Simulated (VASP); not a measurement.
# Band structure of TiB₂

TiB₂ in the hexagonal space group P6/mmm, with a = 2.988 Å and c = 3.185 Å. The plot shows bands computed with LDA in VASP (11 × 11 × 9 k-points). Zero is the Fermi level.

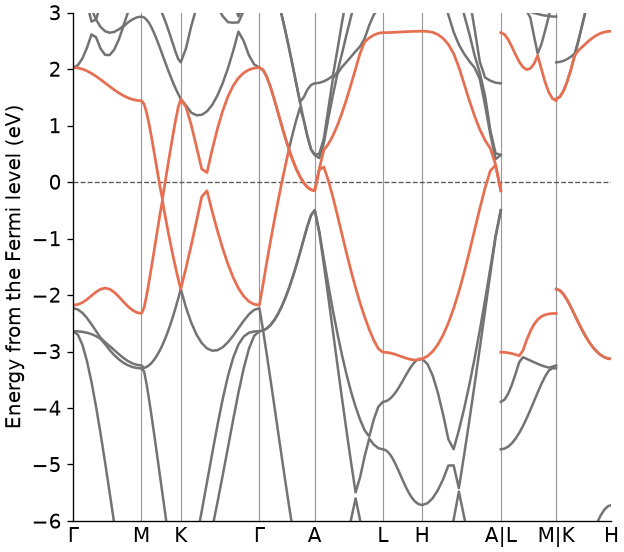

There is no gap: two bands pass through the Fermi level on the path. The lowest of them runs from −3.15 eV between H and L (about 13 % of the way from H) to 0.58 eV between A and Γ (about 47 % of the way from A). Another, higher up, runs from −0.30 eV between K and M (about 47 % of the way from K) to 2.67 eV at H.

The run (VASP, SCF and bands, LDA, TiB2, 3 atoms, k-mesh 11×11×9, cutoff 420 eV) took 15 s on 4 MPI ranks of Intel Xeon Platinum 8488C (Sapphire Rapids), shared host.
